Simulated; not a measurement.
# MnSe: spin-wave dispersion

MnSe (space group P4/nmm, No. 129); a = 3.613 Å and c = 6.246 Å. Magnons computed with PBEsol with a Hubbard term (U − J = 4.0 eV on Mn, a chosen value on which the result depends), from exchange couplings between the atomic moments.

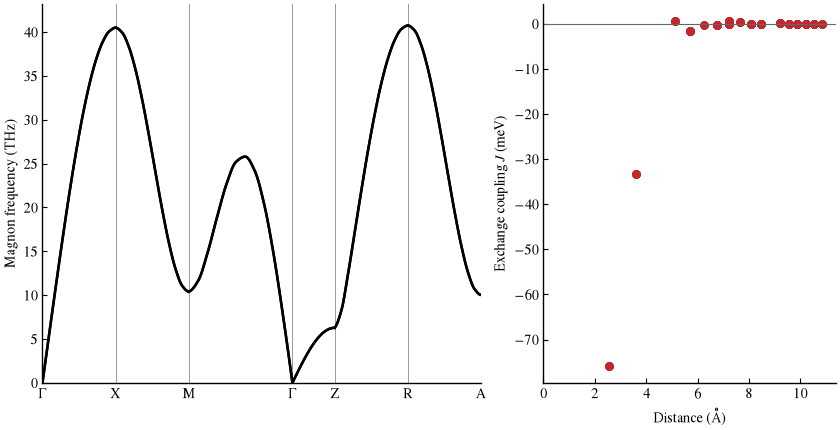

The order computed is antiferromagnetic, with moments of 3.78 μB on Mn. Of the magnetic orders that were compared for this material it has the lowest energy; the real crystal may still order differently. Two branches, one for each magnetic atom of the cell and coinciding, reach up to 40.74 THz, at R. From Γ towards X the energy starts out roughly in proportion to the wavevector, as it should in an antiferromagnet. The right-hand panel shows the strongest couplings. The largest, −75.8 meV between Mn atoms 2.55 Å apart, favours antiparallel moments. Energies are minus the sum of J e·e′ over all pairs, each counted twice, with unit vectors e. The energy of a magnon is set by couplings divided by the moment that turns. Here that is 4.4 μB an atom, more than the 3.8 μB inside the region counted as the atom: part of the spin density lies outside it. Spin–orbit coupling, which would open a small gap at Γ, is left out.

The run says nothing on whether this crystal structure is the stable one.

Measured cost: 2.1 min on 4 threads of Arm Neoverse V1, shared host (SCF, exchange couplings and bands, from a saved state, PBEsol+U, spin-polarised, MnSe, 4 atoms, k-mesh 6×6×4, cutoff 420 eV). The earlier runs whose files it reads are not counted.
